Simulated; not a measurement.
# SiO2 (Cristobalite, P4_12_12): ε0 across the axis, mean against strain, fitted and tested on a withheld row

The database entry behind the starting cell lists a temperature of 340 K, so it need not match the best structure at ambient conditions.

System: SiO2 (Cristobalite, P4_12_12), 8 O and 4 Si in the cell. From the study “SiO2 (Cristobalite, P4_12_12): modes against biaxial strain in the (001) plane, that of a and b”.

Method: DFT LDA, scalar-relativistic, plane waves, PAW; PAW set soft_1. Settings shared by all rows: cutoff 420 eV, 4×4×4 k-mesh. The PAW files were made for PBE; the program adapts parts of them to the functional of the run, but their partial waves stay those of PBE, an approximation that was not tested in this session. Only the zone centre was solved, so an instability at another wavevector cannot show here.

Stress is positive in compression; energies are extrapolated to zero smearing, and E0 is that at rest; the axis is the normal of the plane; the edges not held and the atoms are relaxed in each cell.

The table, with one value held back:

```
strain (%)  ε0 across the axis, mean
        -4                    4.4764
        -3                         ?
        -2                    4.3394
        -1                    4.2751
         0                    4.2151
         1                    4.1588
         2                    4.1076
         3                    4.0612
         4                    4.0190
```

Q: What ε0 across the axis, mean should the row at strain = -3 % hold? Fit a suitable law to the other rows.

**Law.** No simple law fixes how ε0 follows the strain; it is smooth while the state stays the same, so a cubic is fitted. In symbols, ε0 = c0 + c1 x + c2 x² + c3 x³, x in %.

**Fit.** Least squares on 8 rows gives c0 = 4.21513, c1 = -0.058128, c2 = 0.0020447 and c3 = 6.0673e-5.

```
strain (%)  computed      fit  computed − fit
        -4    4.4764  4.47647        -0.00007
        -2    4.3394  4.33908         0.00032
        -1    4.2751  4.27524        -0.00014
         0    4.2151  4.21513        -0.00003
         1    4.1588  4.15911        -0.00031
         2    4.1076  4.10754         0.00006
         3    4.0612  4.06079         0.00041
         4    4.0190  4.01922        -0.00022
```

At zero strain ε0 changes by -1.38 % for each percent of strain.

**Prediction.** At strain = -3 % the law predicts 4.40628. The computed value is 4.4066, 0.00032 above the prediction (under 0.1 % of it). The row lies between fitted rows, so this is an interpolation. The miss is 1.4 times the rms residual of the fit, 0.00024.

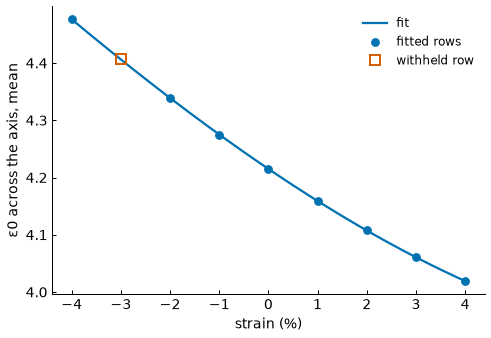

The rows, the fitted law and the withheld row.

Measured cost of this study's runs, whether or not they are used above (LDA, SiO2, 12 atoms, k-mesh 4×4×4, cutoff 420 eV), all on 8 threads of Arm Neoverse N1, shared host:

| run | runs | wall time |
| --- | --- | --- |
| cell relaxation | 10 | 22 to 39 s each |
| DFPT phonons | 9 | 67 to 78 s each |

[Logs are printed without paths, hosts, clocks, repeated set-up lines and the standing remarks that a program may print on its own settings, such as how far it seeks lower states.]

[Hosts, paths, dates, database ids (printed as entryN), source tags and the programs' standing remarks are cut or masked in the printed files.]
